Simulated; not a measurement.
# A point defect in Si: C interstitial, part 4 of 4

Aim: make a C interstitial in a supercell of 32 atoms of Si, relax it, in the charges +1, 0, and find its formation energy, moment and surroundings.

DFT LDA, scalar-relativistic, plane waves, PAW.

### Step 12. The output, continued: C interstitial, charge +1, atoms relaxed at the host's cell

Output, continued:

```text
preconditioner: auto → Kerker (q_TF=auto, 2.100 Å⁻¹)  [metal: Δε(μ)=0.021 eV  Ē_g=7.986 eV  σ=0.020 eV  W_gap=0.48  n_scr=86 (ndim 8)  ℏωp=16.9 eV  f_vac=0.000  D(μ)=4.21/eV (n_scr^D=12)]
spin=Collinear: Kerker preconditioning applied to the charge; magnetization (m = ρ↑ − ρ↓) channel mixes plain (no charge-response kernel on spin).
SCF iter   2: F=—  HF=-19722.706384 eV  |F-HF|=—  |Δ(HF+E_count)|=   2.51e-8  Δρ=2.33e-6 (↑2.27e-6 ↓2.33e-6)  dr2=2.05e-7  dr2_m=7.79e-10  M=0.774 μB ∫|m|=0.804 μB  β_m=0.58  ethr=3.00e-10  ⟨swp⟩=1.4  Hψ=2029  notcnv=0
SCF iter   3: F=-19722.706384 eV  HF=-19722.706384 eV  |F-HF|=2.02e-8  |Δ(HF+E_count)|=   1.15e-8  Δρ=1.00e-6 (↑1.00e-6 ↓9.95e-7)  dr2=4.91e-8  dr2_m=8.33e-11  M=0.774 μB ∫|m|=0.804 μB  ethr=7.63e-11  ⟨swp⟩=6.2  Hψ=14113  notcnv=0
SCF 4 converged in 3 iterations: F = -19722.706384 eV  dr2 = 4.91e-8
relax step   4: F+E_penalty+E_count = -19722.70638393 eV  Δ(F+E_penalty+E_count) = -1.096e-7 eV  max|allowed force component| = 1.394e-2 eV/Å  Δτ_max = 0.0000 Å  (3 SCF iters, accepted)
SCF converged after 3 iterations
Magnetization: 0.7738 μB (65.8869 up, 65.1131 down)
Absolute magnetization: 0.8042 μB (∫|ρ↑−ρ↓|, with the PAW one-centre terms)
Spin contamination: 0.0069 ħ² per cell (⟨S²⟩ above its minimum at these occupations)
Per-site moments (μB) at R_I (Å): [(0.001640843713664073, 0.9636999810996302), (0.0016032699718327233, 0.9627221810670685), (0.006390653507122587, 0.9569475131799464), (0.004145412875713811, 0.9541513843221759), (0.016014596481221124, 0.9364989416830855), (0.004142135361014439, 0.9541650503836848), (0.00636773005036783, 0.9567584381908911), (0.0016171338639308329, 0.9628383842146817), (0.004148775328050208, 0.9540452574246931), (0.006372951613855896, 0.9566113596607061), (0.002992991076604564, 0.749715463499193), (0.01592378142704793, 0.9361609008058297), (0.0016414895502928125, 0.9636735010698187), (0.0029870538004632156, 0.7497408473437986), (0.006405005191492064, 0.9567127372069975), (0.0041536772935008535, 0.9543082707519696), (0.00487738715883325, 0.9569062401549763), (0.0030505024470876847, 0.9644771701435864), (0.0007822508995324874, 0.9667010765466693), (0.004863692565342723, 0.9566768747488212), (0.002163021317178793, 0.9623074232236217), (0.014975021458020854, 0.9561653779073633), (0.008014276744167565, 0.9541513843221759), (0.0021718029247015888, 0.962527939059219), (0.004879890964801834, 0.9566325745309866), (0.008024360698616397, 0.9540452574246931), (0.015002815997172004, 0.9560442478764491), (0.0024981753557195875, 0.7246580050066845), (0.004863269571763052, 0.9567757713509583), (0.014967294126656469, 0.9561266207738791), (0.0007876591269126047, 0.9668523462642117), (0.014974292144653035, 0.9560865412855095), (0.16359267505786623, 0.7246580050066845)]
Free energy (F): -19722.706384 eV
Harris-Foulkes:  -19722.706384 eV  (|F-HF|=2.02e-8)
Internal energy: -19722.705542 eV  (E = F + TS)
E sigma→0 (E₀):  -19722.705963 eV
Entropy (-TS):   -0.000842 eV (-0.026 meV/atom)
Fermi energy:    6.314289 eV
--- Per-component energies (eV) ---
  E_band       = 145.522636
  E_kinetic    = 1386.172100
  E_local      = -1070.636609  (includes V_loc(G=0)·N_el)
  E_nonlocal   = 894.529412
  E_hartree    = 298.790873
  E_xc         = -1797.852546
  E_vxc        = -1562.578856  (∫ρ·V_xc dr)
  E_paw        = -15648.387812  (= ΣΔE_a)
  E_vpaw       = -99.544631  (= ΣTr[D̂ρ^β])
  E_aug_tail   = 0.000189  (compensation charges beyond the density's cutoff)
  E_ewald      = -3788.082566
  E_core_change = 2.761416  (= ΣΔE_core)
  E_smearing   = -0.000842  (= −TS)
  E_closure    = 0.000000  (closes the sum)
  E_deformation_potential = 12.964905  (in the stress; not in F)
  Σ components = -19722.706384   (vs F -19722.706384, Δ=0.00e0)
--- Forces (eV/Å), atoms counted from 1 ---
  atom   1  Si    -0.00305332    -0.00276194     0.00387640
  atom   2  Si     0.00113125     0.00372592     0.00435739
  atom   3  Si     0.00052533     0.00361981     0.00892314
  atom   4  Si    -0.00065238    -0.00164130     0.00552947
  atom   5  Si    -0.00023596     0.00005366     0.01393741
  atom   6  Si    -0.00228043     0.00092892     0.00250766
  atom   7  Si    -0.00136613    -0.00217074    -0.00215877
  atom   8  Si    -0.00097113    -0.00037819     0.00005139
  atom   9  Si    -0.00135133     0.00129471    -0.00238412
  atom  10  Si    -0.00169927     0.00198875     0.00309279
  atom  11  Si    -0.00458250     0.00506223    -0.00217567
  atom  12  Si    -0.00563895    -0.00718787     0.00714424
  atom  13  Si    -0.00553960    -0.00322466     0.00331578
  atom  14  Si     0.00003185    -0.00317645     0.00404111
  atom  15  Si     0.00181341     0.00147176    -0.00065169
  atom  16  Si    -0.00027092    -0.00272431     0.00303768
  atom  17  Si    -0.00162376     0.00054625    -0.00768192
  atom  18  Si     0.00699968    -0.00158750    -0.00665074
  atom  19  Si     0.00285117     0.00138994    -0.00122812
  atom  20  Si    -0.00692008     0.00530298    -0.00433279
  atom  21  Si    -0.00463080    -0.00191442    -0.00093911
  atom  22  Si     0.00368447    -0.00299954    -0.00738075
  atom  23  Si     0.00218130    -0.00127447     0.00181561
  atom  24  Si    -0.00449255     0.00148526     0.00107942
  atom  25  Si    -0.00447588     0.00087284    -0.00042078
  atom  26  Si     0.00236140    -0.00174273    -0.00672943
  atom  27  Si     0.00397712     0.00428964    -0.00206201
  atom  28  Si     0.00952346    -0.00154570    -0.00914228
  atom  29  Si     0.00038929    -0.00184363    -0.00588108
  atom  30  Si    -0.00249034     0.00497498     0.00620643
  atom  31  Si     0.00139514     0.00592995    -0.00895593
  atom  32  Si     0.00277787    -0.00309660     0.00173752
  atom  33  C      0.01260673    -0.00365694    -0.00188496
  max |Σ_I F_I| component: 2.59e-5 eV/Å
--- Charged-cell corrections in eV (Makov–Payne, q = +1.000 e, ε = 13.264) ---
  F (periodic)     = -19722.706384  (uncorrected; the corrections below are reported, never added to it)
  E_corr1          = +0.182847  (monopole, q²α_M/2εL)
  F Makov-Payne    = -19722.523537  (F + E_corr1; no measured alignment; for a localised charge, not one spread in a band: unchecked)
  no potential alignment in this run, which stands beside a crystal: run the host's input off dft write-host-input, and read the two finished runs by dft place-levels (neither reads a slab, a wire or a sheet, whose cell leaves a vacuum)
--- Band table (eV; the first three rows and the last of 28) ---
[... 4 lines left out ...]
--- Relaxed structure (4 steps of the walk, 4 accepted, 0 SCFs on fresh bases) ---
  F+E_penalty+E_count = -19722.70638393 eV   max|allowed force component| = 1.394e-2 eV/Å
  atoms:
    - { symbol: Si, position: [0.26212991410173114, 0.7553596263585389, 0.7557221487762874] }
    - { symbol: Si, position: [0.000474865215581155, 0.7332192450076837, -0.01048043456102532] }
    - { symbol: Si, position: [0.49200077345003046, 0.4865644939706212, 0.7357452342838018] }
    - { symbol: Si, position: [0.25474378255622265, 0.49218867137776756, 0.0019462175212218158] }
    - { symbol: Si, position: [0.00037902628155156437, 0.5284664744634999, 0.2555489437632631] }
    - { symbol: Si, position: [0.7460393059319143, 0.7472499763233306, 0.23832087880615543] }
    - { symbol: Si, position: [0.49217070851177047, 0.7355892154944859, 0.48713257299977725] }
    - { symbol: Si, position: [0.00047216578890102445, -0.010843691806680267, 0.7335715259283966] }
    - { symbol: Si, position: [0.7460733660091085, 0.23798651619143157, 0.7477398612156514] }
    - { symbol: Si, position: [0.5089279063658899, 0.24391235865150018, -0.004549825785062495] }
    - { symbol: Si, position: [0.22728803847158244, 0.2095446920201952, 0.20989050882209193] }
    - { symbol: Si, position: [0.0003007621298975194, 0.2553699839007016, 0.5291510393637571] }
    - { symbol: Si, position: [0.7388691185692038, 0.4936894638339945, 0.4940988623988672] }
    - { symbol: Si, position: [0.7738468972602917, -0.017360666580230277, -0.01685237061535233] }
    - { symbol: Si, position: [0.5088362593500058, -0.0050566360197552285, 0.24423187650390396] }
    - { symbol: Si, position: [0.2547064386346185, 0.0015166308074008733, 0.4925857711421718] }
    - { symbol: Si, position: [0.2588728334874405, 0.759895305148896, 0.5065284632102063] }
    - { symbol: Si, position: [0.0005208714620841031, 0.7424408518233488, 0.7428643837387542] }
    - { symbol: Si, position: [0.4718526350180583, 0.4749084016063576, 0.4752179693089946] }
    - { symbol: Si, position: [0.258957460245429, 0.5062695332439058, 0.7604516370889529] }
    - { symbol: Si, position: [0.0004568248875377323, 0.4850570350651996, -0.006039014690916555] }
    - { symbol: Si, position: [0.7469861728501646, 0.7272419159470158, -0.016853032398645492] }
    - { symbol: Si, position: [0.5003546194711147, 0.7446762695666791, 0.24512938382918287] }
    - { symbol: Si, position: [0.0004059179330170304, -0.006337312207691376, 0.48540373998958686] }
    - { symbol: Si, position: [0.7418651232969841, 0.24771786617797792, 0.5019936443953016] }
    - { symbol: Si, position: [0.5003742224750182, 0.24468782803950428, 0.7451447466930101] }
    - { symbol: Si, position: [0.2539809071918136, 0.2361872713195564, -0.018761678126116867] }
    - { symbol: Si, position: [0.0005376654377538595, 0.30959210752452093, 0.3101701497895755] }
    - { symbol: Si, position: [0.7421031444134851, 0.5015689409802868, 0.24819269178152148] }
    - { symbol: Si, position: [0.7470969518611996, -0.01706724944908468, 0.727898891335343] }
    - { symbol: Si, position: [0.5293985477184766, 0.003610941138163626, 0.004032694680178084] }
    - { symbol: Si, position: [0.25390281722614044, -0.019132484389873725, 0.23657453129882725] }
    - { symbol: C, position: [0.0005485270959812437, 0.14690244837075117, 0.1476642863123368] }
--- Löwdin populations: 33 sites ---
  site symbol       q [e]    m [muB]
     0     Si      3.9292     0.0034
     1     Si      3.9345     0.0026
     2     Si      3.9453     0.0144
     3     Si      3.9330     0.0077
     4     Si      3.9603     0.0360
     5     Si      3.9330     0.0077
     6     Si      3.9452     0.0144
     7     Si      3.9346     0.0027
     8     Si      3.9330     0.0077
     9     Si      3.9452     0.0144
    10     Si      3.6123    -0.0027
    11     Si      3.9604     0.0358
    12     Si      3.9291     0.0034
    13     Si      3.6121    -0.0027
    14     Si      3.9453     0.0144
    15     Si      3.9330     0.0077
    16     Si      3.9268     0.0102
    17     Si      3.9305     0.0068
    18     Si      3.9814     0.0017
    19     Si      3.9268     0.0102
    20     Si      3.9347     0.0042
    21     Si      3.9380     0.0317
    22     Si      3.9341     0.0162
    23     Si      3.9346     0.0042
    24     Si      3.9268     0.0102
    25     Si      3.9341     0.0162
    26     Si      3.9382     0.0318
    27     Si      3.4094    -0.0082
    28     Si      3.9268     0.0102
    29     Si      3.9381     0.0317
    30     Si      3.9816     0.0017
    31     Si      3.9379     0.0317
    32      C      4.8237     0.3551
  spilling = 0.009855 (of n_electrons = 131.000000)
```

It took 6 min on 4 threads of Intel Xeon Platinum 8259CL at 2.50GHz (Skylake/Cascade Lake), shared host; peak memory 2.4 GiB.

Step by step:

| step | energy from step 1 (eV/cell) | largest force component (eV/Å) |
| --- | --- | --- |
| 1 | 0.0000 | 0.5600 |
| 2 | -0.0612 | 0.1954 |
| 3 | -0.0682 | 0.0140 |
| 4 | -0.0682 | 0.0139 |

Step 1 is the start. Step 4 solves the same geometry again.

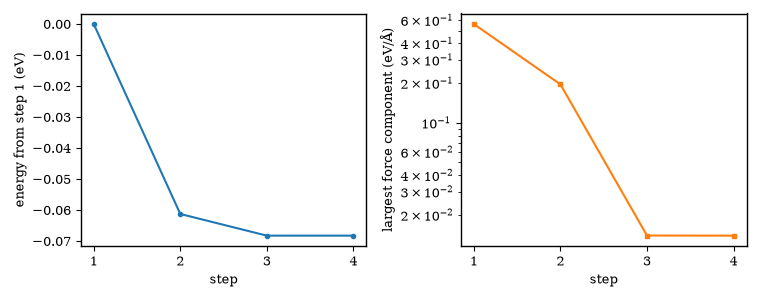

How energy and force went from step to step.

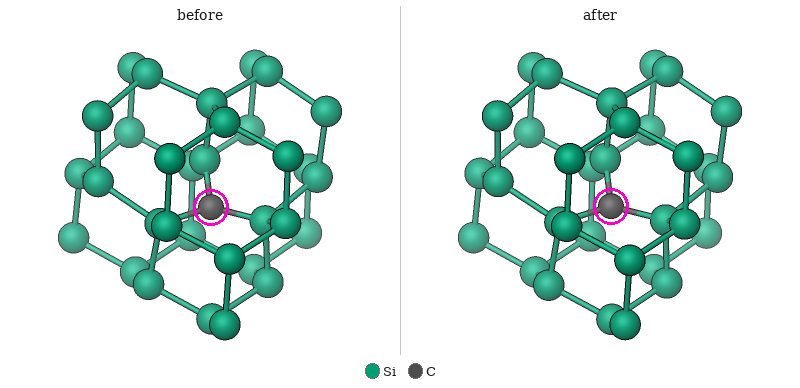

Before and after, at one scale. Each atom of the cell is drawn once, at one copy chosen for all pictures, so bonds across the cell's faces may be missing.

The largest move, 0.05 Å, is shared by several atoms, Si2 among them.

Total moment 0.77 μB. The largest moments inside atomic spheres (μB): C33 (0.16).

The maps below use the cell's axes, with the origin moved to put the defect at the centre.

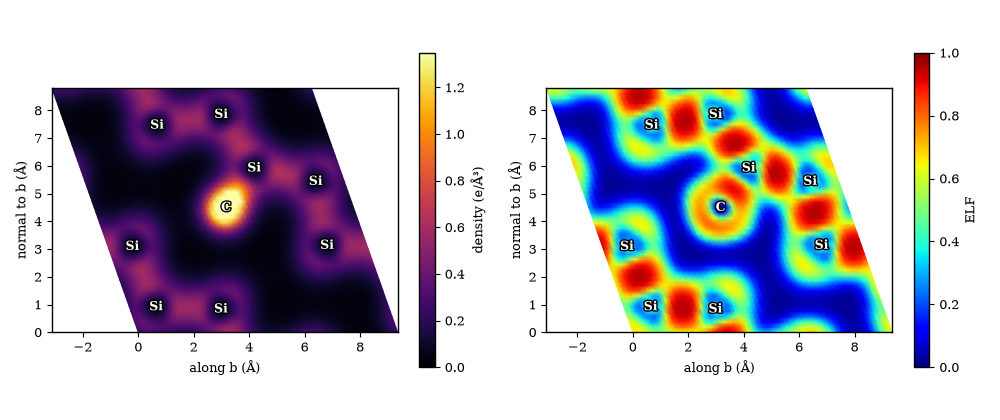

Density (left) and ELF (right) in a lattice plane of the grid's cell (edges 9.36 and 9.36 Å, at 0.490 of the third edge), which holds Si and C. Only atoms in the plane are labelled; the density scale stops at 1.35 e/Å³. Both are smooth fields of the valence electrons: close to the nuclei they are not physical.

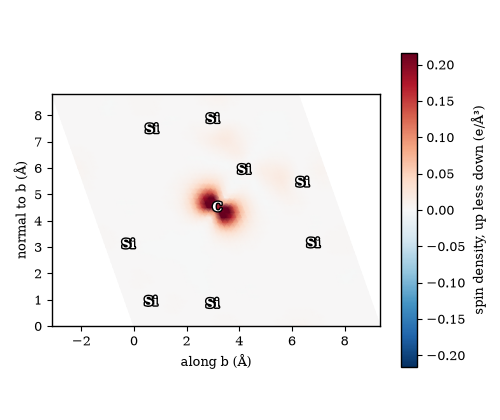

Spin density in a lattice plane of the grid's cell (edges 9.36 and 9.36 Å, at 0.490 of the third edge), which holds Si and C.

Maxima of ELF outside the ion cores: 0.96 on the Si–Si line, 1.2 Å from Si; 0.91 on the C–Si line, 0.9 Å from C.

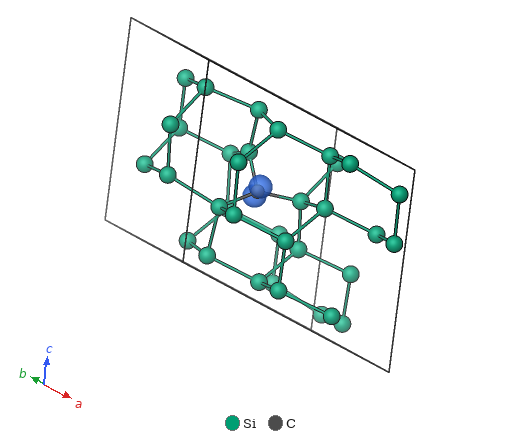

Surfaces of spin density at ±0.086 e/Å³ (blue: more up, orange: more down), with the defect at the middle of the cell.

### Step 13. Formation energy and levels

| charge | E(defect cell) - E(host) (eV) | image and alignment correction (eV) | over the neutral state, Fermi level at the valence top (eV) | formation energy (eV) | moment over the host's (μB) | largest move (Å) | neighbours |
| --- | --- | --- | --- | --- | --- | --- | --- |
| +1 | -245.964 | 0.252 | 0.054 | 3.49 | 0.77 | 1.67 | 1 Si at 1.76 Å, 2 Si at 1.82 Å |
| 0 | -239.547 | 0.000 | 0.000 | 3.44 | 0.00 | 1.63 | 1 Si at 1.74 Å, 2 Si at 1.80 Å |

Atoms are taken from and returned to the elements' standard states: C -242.984 eV an atom at this level. Charged cells are corrected for image charges with the static dielectric tensor and aligned with the host's potential at far atoms (dft place-levels); the valence top of the host lies at 6.219 eV on the runs' scale, and no band-filling term is added.

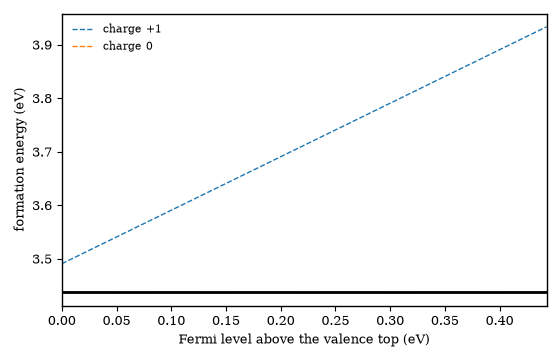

Energy of each charge state across the host's gap; the heavy line is the lowest.

### Step 14. Outcome

What follows sums up all 4 parts. Changes of volume or cell count from the first structure of part 1.

| quantity | value |
| --- | --- |
| relaxed cell (conventional) | a = 5.402 Å, b = 5.402 Å, c = 5.402 Å, α = 90.00°, β = 90.00°, γ = 90.00° |
| space group (0.01 Å) | Fd-3m (No. 227) |
| volume | 19.70 Å³/atom |
| host gap | 0.44 eV |
| formation energy, neutral | 3.44 eV |
| nearest atoms after relaxation, one image of each, neutral | 1 Si at 1.74 Å, 2 Si at 1.80 Å |
| level (+1/0) above the valence top | -0.05 eV (outside the gap) |

In words: The relaxed volume is 2.3 % smaller than at the start. Forming the neutral defect takes 3.44 eV with the elements as reservoirs. Spin polarisation was off in the neutral run, so a moment could not show there. Among the charges computed the stable one is 0 at the valence top and stays so across the gap of 0.44 eV. In charge +1 the extra carrier would gain by moving to a band edge of the host at this level and cell size; a small cell and a semilocal functional both favour that, so a real bound level isn't ruled out. Levels are placed in the host's Kohn-Sham gap, which is usually too small at this level and squeezes them. A cell of 32 sites leaves finite-size errors of tenths of an eV, or more where the defect fills or empties host bands. Other minima may exist. Where the defect's electrons or holes spill into a band, band filling in so small a cell adds more.
